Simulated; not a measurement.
# SiHO (quartet): trial inputs and their diagnosis at angle O2–Si1–H3 = 101.5°

3 inputs are run for SiHO (quartet) as typed; the log has to tell whether the result can be used and what must change.

Computed with an electronic-structure code, Gaussian basis. Level: the settings change from run to run.

25 further runs of the same task are left out: 10 for a known fault of the program, 1 for a mislabelled method, 10 that didn't finish, 4 set aside as unsound or not needed.

**1. The geometry**

The geometry derives from a PBE0/def2-TZVP stationary point (not a proven minimum). One angle is set to the value named; bond lengths are kept.

3 atoms, charge 0, spin multiplicity 4.

Atoms are counted from 1 here; the program's logs count them from 0.

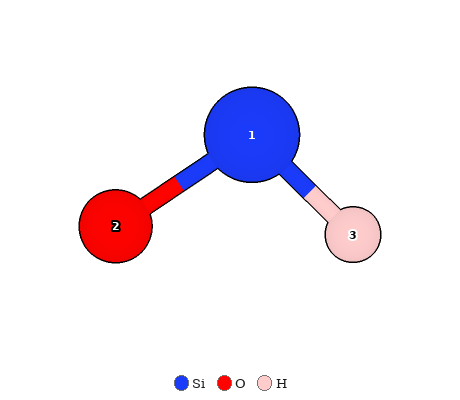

The structure; silicon blue, oxygen red, hydrogen pink; atoms are numbered from 1 in the order of the file.

**2. Input 1**

The input, in.yaml:

```yaml
crystal:
  periodic: [false, false, false]
  atoms:
    - {symbol: Si, position_ang: [0.000000, -0.169931, 0.583209]}
    - {symbol: O, position_ang: [0.000000, 0.223337, -1.099827]}
    - {symbol: H, position_ang: [0.000000, 1.189880, 1.207274]}
basis:
  gaussian: {orbitals: cc-pVDZ, point_charges: [{charge: 0.50, position_ang: [2.703, 0.317, -0.785]}]}
magnetization: {spin_polarized: false, initial_magnetization: 3}
correlation: {method: sc_nevpt2, electrons: valence, active_space: {window: {electrons: 5, orbitals: 5}, states: [{multiplicity: 4, irrep: Sigma, weights: [1]}]}}
```

Launch:

```
$ dft run in.yaml --threads 1 --pin off --events-out ev --progress --plain --max-ram 2393MiB
```

Standard output:

```text
Functional definition: HF
  name "HF"
  cite "Fock, Z. Phys. 61, 126 (1930) doi:10.1007/BF01340294"
  parent pbe
  exchange = exact_x
  correlation = 0
654 factors; integrals over basis functions are off by at most 1.7e-7 eV
mean field evaluation 1: about -9909.0998 eV, gradient 2.0e1 eV
mean field evaluation 2: about -9909.1286 eV, gradient 2.0e1 eV
mean field evaluation 4: about -9911.6946 eV, gradient 3.2e0 eV
mean field evaluation 8: about -9912.0001 eV, gradient 9.9e-1 eV
mean field evaluation 16: about -9912.0842 eV, gradient 1.2e-5 eV
mean field evaluation 32: about -9909.6045 eV, gradient 7.2e0 eV
mean field -9912.08421187 eV, -364.2623761344 hartree, gradient 2.6e-6 eV, S^2 3.750000; 6 other end points of the search recorded, 0 dependent functions left out
reference -9912.08421187 eV, -364.2623761344 hartree; 13, 10 occupied and 24, 27 virtual orbitals, 654 factors
Error: the irrep Sigma is not accepted for these orbitals, which take A, or 1 to 1
```

Wall time 0.51 s (1 thread of Arm Neoverse V2, shared host).

**Diagnosis.** The run stopped with an error. The symmetry label isn't in the molecule's group. Fix: name an irrep that the log lists.

**3. Input 2**

The input, in.yaml:

```yaml
crystal:
  periodic: [false, false, false]
  atoms:
    - {symbol: Si, position_ang: [0.000000, -0.169931, 0.583209]}
    - {symbol: O, position_ang: [0.000000, 0.223337, -1.099827]}
    - {symbol: H, position_ang: [0.000000, 1.189880, 1.207274]}
basis:
  gaussian: {orbitals: def2-mTZVP, point_charges: [{charge: 0.50, position_ang: [4.236, 0.462, 0.952]}]}
magnetization: {spin_polarized: false, initial_magnetization: 3}
correlation: {method: sc_nevpt2, electrons: valence}
```

Same command.

Standard output:

```text
Error: this correlation method needs an active space: name one as the reference
```

It took 0.03 s on 1 thread of Arm Neoverse V2, shared host.

Diagnosis: The run was refused. This method needs an active space and has none. Cure: add an active_space block.

**4. Input 3**

The input, in.yaml:

```yaml
crystal:
  periodic: [false, false, false]
  atoms:
    - {symbol: Si, position_ang: [0.000000, -0.169931, 0.583209]}
    - {symbol: O, position_ang: [0.000000, 0.223337, -1.099827]}
    - {symbol: H, position_ang: [0.000000, 1.189880, 1.207274]}
basis:
  gaussian: {orbitals: def2-SVP}
magnetization: {spin_polarized: false, initial_magnetization: 3}
correlation: {active_space: {ras: {orbitals: [4, 3, 24], electrons: 12, max_holes: 2, max_particles: 2}, fixed_orbitals: true}}
output: {forces: true}
```

The command is unchanged.

Standard output:

```text
Functional definition: HF
  name "HF"
  cite "Fock, Z. Phys. 61, 126 (1930) doi:10.1007/BF01340294"
  parent pbe
  exchange = exact_x
  correlation = 0
347 factors; integrals over basis functions are off by at most 9.9e-4 eV
mean field evaluation 1: about -9904.8437 eV, gradient 1.9e1 eV
mean field evaluation 2: about -9904.8447 eV, gradient 1.9e1 eV
mean field evaluation 4: about -9907.2234 eV, gradient 3.0e0 eV
mean field evaluation 8: about -9907.5268 eV, gradient 2.8e-1 eV
mean field evaluation 16: about -9902.0431 eV, gradient 2.0e1 eV
mean field evaluation 32: about -9907.4845 eV, gradient 2.2e-3 eV
mean field evaluation 64: about -9905.6215 eV, gradient 7.1e0 eV
mean field -9907.53202468 eV, -364.0950863405 hartree, gradient 1.4e-6 eV, S^2 3.750000; 8 other end points of the search recorded, 0 dependent functions left out
reference -9907.53202468 eV, -364.0950863405 hartree; 13, 10 occupied and 24, 27 virtual orbitals, 347 factors
Error: 12 electrons in 31 orbitals form no window around the highest filled level of the reference
```

Run time: 0.45 s. Hardware: 1 thread of Arm Neoverse V2, shared host.

**Diagnosis.** The run stopped with an error. The electron count of the restricted space is wrong. Cure: count the correlated electrons again.

**5. How the runs ended**

```csv
input,level,ended,cause,time
1,"NEVPT2(5,5)/cc-pVDZ",stopped by an error,the symmetry label isn't in the molecule's group,0.51 s
2,'sc_nevpt2'/def2-mTZVP,refused,this method needs an active space and has none,0.03 s
3,CISD/def2-SVP,stopped by an error,the electron count of the restricted space is wrong,0.45 s
```

2 stopped by an error, 1 refused.
